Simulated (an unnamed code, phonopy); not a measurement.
# Ce: free energy at 0 K against volume, fitted and tested on a withheld row

System: Ce, 1 Ce in the cell, space group Fm-3m. From the study “Quasi-harmonic thermodynamics of Ce (Fm-3m)”.

Method: DFT LDA, scalar-relativistic, plane waves, PAW (unnamed code). C_P at room temperature is 106 % of the classical 3R an atom. In this metal the study includes the electrons' free energy, which adds a term that grows with temperature, so the heat capacities need not level off at 3R. The run has no spin polarisation although the cell holds an element with an open d or f shell; a magnetic state could change the volume and the force constants.

The table, with one value held back:

```
volume (Å³/atom)  free energy at 0 K (meV/atom)
          23.064                           0.95
          23.412                              ?
          23.966                           5.90
          24.431                          12.67
          24.904                          22.12
```

**Question.** Fit the rows given and predict the free energy at 0 K at volume = 23.412 Å³/atom.

**Law.** Energy against volume follows the Birch–Murnaghan form, which is a polynomial in the Eulerian strain: second order (which fixes B′ at 4), a parabola in t = (V/23.966)^(−2/3) − 1. In symbols, E = c0 + c1 t + c2 t², with free energy at 0 K in meV/atom.

**Fit.** Least squares on 4 rows gives c0 = 5.9024, c1 = -419.301 and c2 = 8805.59.

```
volume (Å³/atom)          t  computed     fit  computed − fit
          23.064   0.025905      0.95   0.950           0.000
          23.966          0      5.90   5.902          -0.002
          24.431  -0.012729     12.67  12.667           0.003
          24.904   -0.02527     22.12  22.121          -0.001
```

The slope vanishes at t = 0.02381, so the minimum lies at V = 23.966 × (1 + t)^(−3/2) = 23.13 Å³/atom. There B = V d²E/dV² = (4/9)(1 + t)² (d²E/dt²) / V = 56.8 GPa.

**Prediction.** At volume = 23.412 Å³/atom, t = 0.015714, so the law predicts 1.488 meV/atom. The computed value is 1.47 meV/atom, 0.018 below the prediction. The row lies between fitted rows, so this is an interpolation.

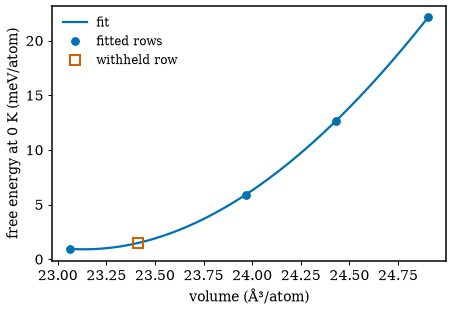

The rows, the fitted law and the withheld row.

Wall times in the study that this comes from, which may hold more runs than are used here (unnamed code, LDA, Ce, 1 atom, k-mesh 16×16×16), all on 8 threads of Arm Neoverse V2, shared host:

| run | cutoff | q-mesh | wall time |
| --- | --- | --- | --- |
| cell relaxation | 420 eV | – | 2.6 s |
| DFPT phonons and thermal expansion | 487.2 eV | 4×4×4 | 15 min |

[Logs are printed without paths, hosts, clocks, repeated set-up lines and the standing remarks that a program may print on its own settings, such as how far it seeks lower states.]

[Hosts, paths, dates, database ids (printed as entryN), source tags and the programs' standing remarks are cut or masked in the printed files.]

[A step with changed settings may run another functional than the one named; its input shows which.]
